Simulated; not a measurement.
## W: geometry relaxation

The run: geometry relaxation of W (Fm-3m, 1 atom in the cell). Method and program: DFT PBE+D3(BJ), scalar-relativistic, plane waves, PAW, PAW set soft_1, no spin polarisation.

The structure derives from an entry of the Crystallography Open Database.

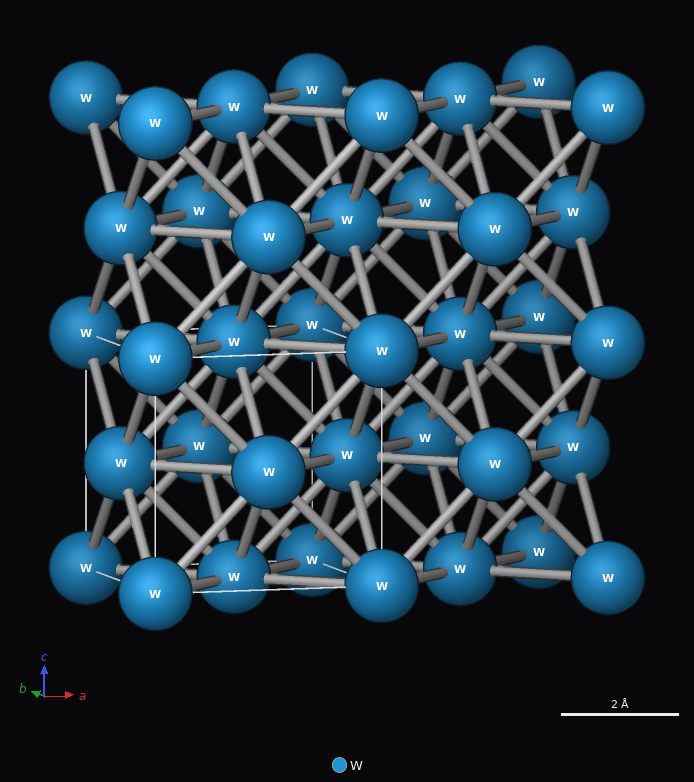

**Figure 1.** The starting structure (ball-and-stick view of the cell 4 times as large as that of the calculation, set on its symmetry axes, repeated 2 × 1 × 2, seen slightly off an axis). An atom can appear more than once, as a periodic image. Near neighbours in the periodic cell (some may lie outside the picture): W has 12 W at 2.87 Å.

**Input**
```yaml
crystal:
  lattice:
    - [0.0, 2.03, 2.03]
    - [2.03, 0.0, 2.03]
    - [2.03, 2.03, 0.0]
  atoms:
    - { symbol: W, position: [0.0, 0.0, 0.0] }
basis:
  ecutwfc: 420
kpoints:
  mp_grid: { grid: [8, 8, 8] }
hamiltonian:
  xc: pbe
  pseudopotentials: { kind: paw, paw: { folder: soft_1 } }
  dispersion: d3bj
scf:
  occupations: { method: gaussian, width: 0.1 }
output:
  forces: true
  stress: true
  eigenvalues: true
relax:
  adjacent_minimum: "off"
  f_tol: 0.05
  max_steps: 80
  cell: { stress_tol: 0.5 }
```

Command:
```bash
dft run input.yaml --threads 4 --pin off --max-ram 12288MiB --backend cpu --events-out ev --progress --plain --runs-dir out
```

**Log**
```
Engine: dft, aarch64-unknown-linux-gnu
Pseudopotentials: kind: paw
Pseudopotential: W, paw, valence charge 14, recommended cutoff 420 eV (normal), [file]
Functional definition: PBE
  parameter kappa = 0.804
  parameter beta = 0.06672455060314922
  exchange = pbe_x(kappa = kappa, mu = beta*pi^2/3)
  correlation = pbe_c(beta = beta)
Crystal: 1 atoms, lattice volume = 16.731 Å³
Basis set: ecut = 420 eV, 331 PW (Γ), exchange–correlation on 40×40×40 points (8 copies of the dense FFT grid, shifted against one another)
Bands: 11, of which v1, the nominal top of the filled ones, is band 7 counted from 1 (6 counted from 0)
Symmetry: 48 space group operations
Space group: Fm-3m (ITA 225), of the structure as read, at distance tolerance 2.6e-5 Å
k-points: 29 of 512
Non-local potential: W, projectors of the file, l = 0: 3, l = 1: 2, l = 2: 2, l = 3: 1
PAW form: soft (Blöchl's): semilocal exchange-correlation on the pseudo side does not see the compensation charge
PAW one-centre angular grid: W, 590 points (default); XC on 64 Gauss nodes
Initial density: superposition of atomic densities (chi_scale 0.1, normalization cell)
Initial wavefunctions: pseudopotential atomic-orbital guess
Functional: x = pbe(κ = 0.804, μ = 0.2195149727645171), c = pbe(β = 0.06672455060314922)
SCF iter   1: F=—  HF=-10386.306632 eV  |F-HF|=—  |Δ(HF+E_count)|=         —  Δρ=5.69e-2  dr2=5.37e-1  ethr=3.10e-3  ⟨swp⟩=5.1  Hψ=1696  notcnv=0
preconditioner: auto → none  [metal: Δε(μ)=0.031 eV  Ē_g=8.549 eV  σ=0.100 eV  W_gap=0.17  n_scr=0 (ndim 8)  ℏωp=22.2 eV  f_vac=0.000  D(μ)=1.51/eV (n_scr^D=14)]
SCF iter   2: F=—  HF=-10386.114390 eV  |F-HF|=—  |Δ(HF+E_count)|=   1.92e-1  Δρ=1.93e-2  dr2=3.40e-2  ethr=3.10e-3  ⟨swp⟩=2.9  Hψ=804  notcnv=0  defer=4
SCF iter   3: F=—  HF=-10386.107010 eV  |F-HF|=—  |Δ(HF+E_count)|=   7.38e-3  Δρ=5.57e-3  dr2=1.96e-3  ethr=2.43e-4  ⟨swp⟩=2.9  Hψ=452  notcnv=0  defer=4
SCF iter   4: F=—  HF=-10386.106722 eV  |F-HF|=—  |Δ(HF+E_count)|=   2.88e-4  Δρ=2.65e-4  dr2=3.03e-6  ethr=1.40e-5  ⟨swp⟩=1.0  Hψ=315  notcnv=0  defer=4
SCF iter   5: F=—  HF=-10386.106725 eV  |F-HF|=—  |Δ(HF+E_count)|=   2.84e-6  Δρ=3.22e-5  dr2=1.39e-7  ethr=7.14e-10  ⟨swp⟩=7.0  Hψ=1651  notcnv=0
SCF iter   6: F=-10386.106725 eV  HF=-10386.106725 eV  |F-HF|=2.91e-11  |Δ(HF+E_count)|=   5.50e-8  Δρ=2.60e-6  dr2=3.38e-10  ethr=7.14e-10  ⟨swp⟩=4.0  Hψ=933  notcnv=0
SCF 1 converged in 6 iterations: F = -10386.106725 eV  dr2 = 3.38e-10
  greatest PAW one-centre occupation: 0.999 electrons in one spin orbital (limit 2), on the W atom at site 0 (counted from 0), in its partial waves of l = 0
relax step   1: F+E_penalty+E_count = -10386.10672465 eV  Δ(F+E_penalty+E_count) = +0.000e0 eV  max|allowed force component| = 0.000e0 eV/Å  Δτ_max = 0.0000 Å  P = -10.763 GPa  Ω = 16.731 Å³  (6 SCF iters, dr2 threshold 1.00e-7 eV, accepted)
Crystal: 1 atoms, lattice volume = 14.401 Å³
Basis set: ecut = 420 eV, 283 PW (Γ), exchange–correlation on 40×40×40 points (8 copies of the dense FFT grid, shifted against one another)
Initial density: handed on by an earlier stage of this run
Initial wavefunctions: those handed on with the density
iter 1 solved again at ethr=1.47e-5 eV; its pass at ethr=3.10e-3 eV (dr2=2.06e-3 eV) is discarded
SCF iter   1: F=—  HF=-10385.934979 eV  |F-HF|=—  |Δ(HF+E_count)|=         —  Δρ=4.37e-3  dr2=2.08e-3  ethr=1.47e-5  ⟨swp⟩=1.0  Hψ=2287  notcnv=0
preconditioner: auto → none  [insulator: Δε(μ)=0.143 eV  Ē_g=9.758 eV  σ=0.100 eV  W_gap=0.69  n_scr=0 (ndim 8)  ℏωp=24.0 eV  f_vac=0.000  D(μ)=0.68/eV (n_scr^D=8)  ε∞_Penn≈7.0]
SCF iter   2: F=—  HF=-10385.935461 eV  |F-HF|=—  |Δ(HF+E_count)|=   4.82e-4  Δρ=1.62e-3  dr2=1.94e-4  ethr=1.47e-5  ⟨swp⟩=2.3  Hψ=417  notcnv=0
SCF iter   3: F=—  HF=-10385.935790 eV  |F-HF|=—  |Δ(HF+E_count)|=   3.29e-4  Δρ=2.67e-4  dr2=4.73e-6  ethr=1.38e-6  ⟨swp⟩=1.8  Hψ=344  notcnv=0
SCF iter   4: F=—  HF=-10385.935806 eV  |F-HF|=—  |Δ(HF+E_count)|=   1.61e-5  Δρ=2.96e-5  dr2=6.33e-8  ethr=7.14e-10  ⟨swp⟩=3.1  Hψ=1340  notcnv=0
SCF iter   5: F=-10385.935806 eV  HF=-10385.935806 eV  |F-HF|=3.27e-11  |Δ(HF+E_count)|=   1.86e-9  Δρ=1.80e-6  dr2=1.53e-10  ethr=4.52e-10  ⟨swp⟩=2.1  Hψ=992  notcnv=0
SCF 2 converged in 5 iterations: F = -10385.935806 eV  dr2 = 1.53e-10
relax step   2: F+E_penalty+E_count = -10385.93580645 eV  Δ(F+E_penalty+E_count) = +1.709e-1 eV  max|allowed force component| = 0.000e0 eV/Å  Δτ_max = 0.0000 Å  P = +40.208 GPa  Ω = 14.401 Å³  energy of the carried Pulay correction = +1.202e-3 eV  (5 SCF iters, dr2 threshold 1.00e-7 eV, rejected (line search))
Crystal: 1 atoms, lattice volume = 16.178 Å³
iter 1 solved again at ethr=1.54e-5 eV; its pass at ethr=3.10e-3 eV (dr2=2.15e-3 eV) is discarded
SCF iter   1: F=—  HF=-10386.128333 eV  |F-HF|=—  |Δ(HF+E_count)|=         —  Δρ=3.81e-3  dr2=2.14e-3  ethr=1.54e-5  ⟨swp⟩=1.0  Hψ=2238  notcnv=0
preconditioner: auto → none  [metal: Δε(μ)=0.069 eV  Ē_g=8.690 eV  σ=0.100 eV  W_gap=0.36  n_scr=0 (ndim 8)  ℏωp=22.6 eV  f_vac=0.000  D(μ)=1.76/eV (n_scr^D=26)]
SCF iter   2: F=—  HF=-10386.128353 eV  |F-HF|=—  |Δ(HF+E_count)|=   2.06e-5  Δρ=1.28e-3  dr2=1.53e-4  ethr=1.53e-5  ⟨swp⟩=2.2  Hψ=418  notcnv=0
SCF iter   3: F=—  HF=-10386.128538 eV  |F-HF|=—  |Δ(HF+E_count)|=   1.85e-4  Δρ=2.47e-4  dr2=4.85e-6  ethr=1.09e-6  ⟨swp⟩=1.7  Hψ=345  notcnv=0
SCF iter   4: F=—  HF=-10386.128544 eV  |F-HF|=—  |Δ(HF+E_count)|=   5.51e-6  Δρ=2.73e-5  dr2=5.92e-8  ethr=3.46e-8  ⟨swp⟩=1.8  Hψ=354  notcnv=0
SCF iter   5: F=—  HF=-10386.128545 eV  |F-HF|=—  |Δ(HF+E_count)|=   1.33e-6  Δρ=1.52e-6  dr2=1.78e-10  ethr=7.14e-12  ⟨swp⟩=3.2  Hψ=1232  notcnv=0
SCF iter   6: F=-10386.128545 eV  HF=-10386.128545 eV  |F-HF|=3.64e-12  |Δ(HF+E_count)|=  7.28e-12  Δρ=2.12e-7  dr2=1.64e-12  ethr=1.27e-12  ⟨swp⟩=1.4  Hψ=976  notcnv=0
SCF 3 converged in 6 iterations: F = -10386.128545 eV  dr2 = 1.64e-12
relax step   3: F+E_penalty+E_count = -10386.12854497 eV  Δ(F+E_penalty+E_count) = -2.182e-2 eV  max|allowed force component| = 0.000e0 eV/Å  Δτ_max = 0.0000 Å  P = -1.501 GPa  Ω = 16.178 Å³  energy of the carried Pulay correction = +2.696e-4 eV  (6 SCF iters, accepted)
Crystal: 1 atoms, lattice volume = 16.092 Å³
iter 1 solved again at ethr=1.93e-8 eV; its pass at ethr=3.10e-3 eV (dr2=2.70e-6 eV) is discarded
SCF iter   1: F=—  HF=-10386.128971 eV  |F-HF|=—  |Δ(HF+E_count)|=         —  Δρ=1.33e-4  dr2=1.60e-6  ethr=1.93e-8  ⟨swp⟩=2.0  Hψ=2089  notcnv=0
preconditioner: auto → none  [metal: Δε(μ)=0.067 eV  Ē_g=8.729 eV  σ=0.100 eV  W_gap=0.35  n_scr=0 (ndim 8)  ℏωp=22.7 eV  f_vac=0.000  D(μ)=1.81/eV (n_scr^D=26)]
SCF iter   2: F=—  HF=-10386.128973 eV  |F-HF|=—  |Δ(HF+E_count)|=   1.14e-6  Δρ=5.75e-5  dr2=2.06e-7  ethr=1.14e-8  ⟨swp⟩=2.1  Hψ=387  notcnv=0
SCF iter   3: F=-10386.128973 eV  HF=-10386.128973 eV  |F-HF|=4.46e-10  |Δ(HF+E_count)|=   4.34e-7  Δρ=1.06e-5  dr2=1.10e-8  ethr=7.14e-10  ⟨swp⟩=4.2  Hψ=964  notcnv=0
SCF 4 converged in 3 iterations: F = -10386.128973 eV  dr2 = 1.10e-8
relax step   4: F+E_penalty+E_count = -10386.12897307 eV  Δ(F+E_penalty+E_count) = -4.281e-4 eV  max|allowed force component| = 0.000e0 eV/Å  Δτ_max = 0.0000 Å  P = +0.072 GPa  Ω = 16.092 Å³  energy of the carried Pulay correction = +3.124e-4 eV  (3 SCF iters, dr2 threshold 1.00e-7 eV, accepted)
Initial wavefunctions: pseudopotential atomic-orbital guess (no wavefunctions were taken with the density)
iter 1 solved again at ethr=1.05e-8 eV; its pass at ethr=3.10e-3 eV (dr2=1.47e-6 eV) is discarded
SCF iter   1: F=—  HF=-10386.128665 eV  |F-HF|=—  |Δ(HF+E_count)|=         —  Δρ=8.85e-5  dr2=1.92e-7  ethr=1.05e-8  ⟨swp⟩=3.0  Hψ=2611  notcnv=0
preconditioner: auto → none  [metal: Δε(μ)=0.067 eV  Ē_g=8.730 eV  σ=0.100 eV  W_gap=0.35  n_scr=0 (ndim 8)  ℏωp=22.7 eV  f_vac=0.000  D(μ)=1.80/eV (n_scr^D=26)]
SCF iter   2: F=—  HF=-10386.128666 eV  |F-HF|=—  |Δ(HF+E_count)|=   2.12e-7  Δρ=4.26e-5  dr2=3.74e-8  ethr=1.37e-9  ⟨swp⟩=2.0  Hψ=499  notcnv=0
SCF iter   3: F=-10386.128666 eV  HF=-10386.128666 eV  |F-HF|=4.73e-10  |Δ(HF+E_count)|=   3.35e-8  Δρ=4.27e-6  dr2=7.37e-10  ethr=7.14e-12  ⟨swp⟩=2.9  Hψ=1213  notcnv=0
SCF 5 converged in 3 iterations: F = -10386.128666 eV  dr2 = 7.37e-10
relax step   5: F+E_penalty+E_count = -10386.12866572 eV  Δ(F+E_penalty+E_count) = +3.073e-4 eV  max|allowed force component| = 0.000e0 eV/Å  Δτ_max = 0.0000 Å  P = +0.067 GPa  Ω = 16.092 Å³  stress off target by 6.73e-2 GPa  SCF on the basis re-selected at this cell (its energy is not comparable with the rows above)  (3 SCF iters)
```

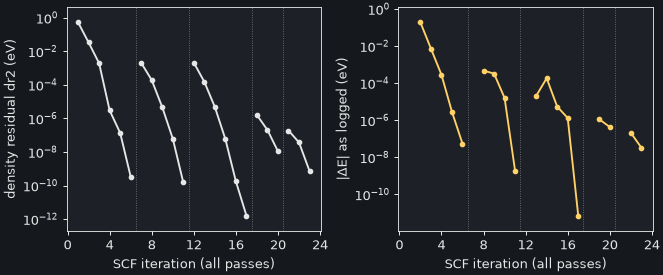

**Figure 2.** Convergence of the self-consistent field: density residual dr2 and size of the energy change against the SCF iteration. The dotted lines part the SCF passes of the relaxation: geometry steps, rejected trials and re-solves on a re-selected basis. The 5 passes take 3 to 6 iterations each, 23 in all.

```
basis re-selected at this cell: Δ(F+E_penalty+E_count) = +3.073e-4 eV, ΔP = -0.004 GPa vs the last step (what re-selecting the basis moved, of the pressure what is left beyond the Pulay correction that the steps carried, after the strain that the cell walked since its last selection, with what the two solves' SCF thresholds leave and, on support functions, any second-order correction that the steps lacked; it is no measure of the basis error at this ecutwfc). This SCF's stress stands 6.73e-2 GPa from its target on what of the cell is left free (relax.cell.stress_tol is 5.00e-1 GPa) and its largest allowed force component is 0.00e0 eV/Å (relax.f_tol is 5.00e-2 eV/Å): within both
SCF converged after 3 iterations
Free energy (F): -10386.128666 eV
Harris-Foulkes:  -10386.128666 eV  (|F-HF|=4.73e-10)
Internal energy: -10386.119641 eV  (E = F + TS)
E sigma→0 (E₀):  -10386.124153 eV
Entropy (-TS):   -0.009025 eV (-9.025 meV/atom)
Fermi energy:    21.488318 eV
--- Per-component energies (eV) ---
  E_band       = -88.218551
  E_kinetic    = 421.814474
  E_local      = -553.200459  (includes V_loc(G=0)·N_el)
  E_nonlocal   = -25.294999
  E_hartree    = 231.110810
  E_xc         = -267.563303
  E_vxc        = -231.152937  (∫ρ·V_xc dr)
  E_paw        = -8577.903477  (= ΣΔE_a)
  E_vpaw       = -162.605856  (= ΣTr[D̂ρ^β])
  E_aug_tail   = 0.000156  (compensation charges beyond the density's cutoff)
  E_ewald      = -1614.398194
  E_disp       = -0.684651  (pairwise vdW)
  E_smearing   = -0.009025  (= −TS)
  E_closure    = 0.000000  (closes the sum)
  Σ components = -10386.128666   (vs F -10386.128666, Δ=0.00e0)
--- Forces (eV/Å), atoms counted from 1 ---
  atom   1  W      0.00000000    -0.00000000     0.00000000
  max |Σ_I F_I| component: 6.57e-32 eV/Å
--- Stress (GPa, compression-positive) ---
        0.067274      -0.000000      -0.000000
       -0.000000       0.067274      -0.000000
       -0.000000      -0.000000       0.067274
  P = ⅓ Tr σ = 0.0673 GPa (0.673 kbar)
--- Band table (eV; the first three rows and the last of 29) ---
  k-point 0: bands = ["-52.0299", "-15.6396", "-15.6396", "-15.6396", "12.4764", "20.9745", "20.9745", "20.9745", "24.1943", "24.1943", "34.3734"]
  k-point 1: bands = ["-52.0130", "-15.8311", "-15.6640", "-15.6640", "13.1563", "20.5015", "21.2638", "21.2638", "23.9610", "23.9610", "35.6227"]
  k-point 2: bands = ["-51.9719", "-16.2760", "-15.7223", "-15.7223", "14.7351", "19.9720", "21.4250", "21.4250", "24.2818", "24.2818", "34.6615"]
  k-point 28: bands = ["-51.8748", "-16.4456", "-16.4456", "-16.1019", "17.7433", "19.5125", "19.5125", "22.8749", "27.5125", "32.0357", "32.5125"]
--- Relaxed structure (4 steps of the walk, 3 accepted, 1 SCFs on fresh bases) ---
  F+E_penalty+E_count = -10386.12866572 eV   max|allowed force component| = 0.000e0 eV/Å   (the final SCF, on the basis selected at the relaxed cell)
  cell:  # Å, volume = 16.0924 Å³
    - [-5.732293537007539e-35, 2.0038420788272617, 2.0038420788272617]
    - [2.0038420788272617, -4.394758378372447e-34, 2.0038420788272617]
    - [2.0038420788272617, 2.0038420788272617, -1.4012273090462876e-34]
  atoms:
    - { symbol: W, position: [0.0, 0.0, 0.0] }
```

**Trajectory as extended XYZ (Å, eV, eV/Å), 5 frames, from step=1 to step=5**
```
1
Lattice="0.0000 2.0300 2.0300 2.0300 0.0000 2.0300 2.0300 2.0300 0.0000" Properties=species:S:1:pos:R:3:forces:R:3 step=1 energy=-10386.10672 pressure_GPa=-10.76
W     0.0000    0.0000    0.0000    0.0000   0.0000   0.0000
1
Lattice="0.0000 1.9310 1.9310 1.9310 0.0000 1.9310 1.9310 1.9310 0.0000" Properties=species:S:1:pos:R:3:forces:R:3 step=2 energy=-10385.93581 pressure_GPa=40.21 accepted=F
W     0.0000    0.0000    0.0000    0.0000   0.0000   0.0000
1
Lattice="0.0000 2.0074 2.0074 2.0074 0.0000 2.0074 2.0074 2.0074 0.0000" Properties=species:S:1:pos:R:3:forces:R:3 step=3 energy=-10386.12854 pressure_GPa=-1.50
W     0.0000    0.0000    0.0000    0.0000   0.0000   0.0000
1
Lattice="0.0000 2.0038 2.0038 2.0038 0.0000 2.0038 2.0038 2.0038 0.0000" Properties=species:S:1:pos:R:3:forces:R:3 step=4 energy=-10386.12897 pressure_GPa=0.07
W     0.0000    0.0000    0.0000    0.0000   0.0000   0.0000
1
Lattice="0.0000 2.0038 2.0038 2.0038 0.0000 2.0038 2.0038 2.0038 0.0000" Properties=species:S:1:pos:R:3:forces:R:3 step=5 energy=-10386.12867 pressure_GPa=0.07
W     0.0000    0.0000    0.0000    0.0000   0.0000   0.0000
```

**Key numbers**

| quantity | value |
| --- | --- |
| outcome | converged |
| space group (tolerance 0.01 Å) | Fm-3m (225) |
| electrons treated | 14 |
| free energy | −10386.1287 eV |
| Fermi energy | 21.488 eV |
| gap on the k-point mesh | none (metallic) |
| pressure | 0.07 GPa |
| final volume | 16.09 Å³ |
| largest force (length of the vector) at the end | under 0.001 eV/Å |
| final cell | a = 2.834 Å, b = 2.834 Å, c = 2.834 Å, α = 60.00°, β = 60.00°, γ = 60.00° |
| hardware | 4 threads of Arm Neoverse N1, 98 GiB of memory available, shared host |
| wall time | 1.8 s (CPU time 4.5 s) |
| peak memory | 0.27 GiB |

**Notes**

Spin–orbit coupling is left out, which matters for W.
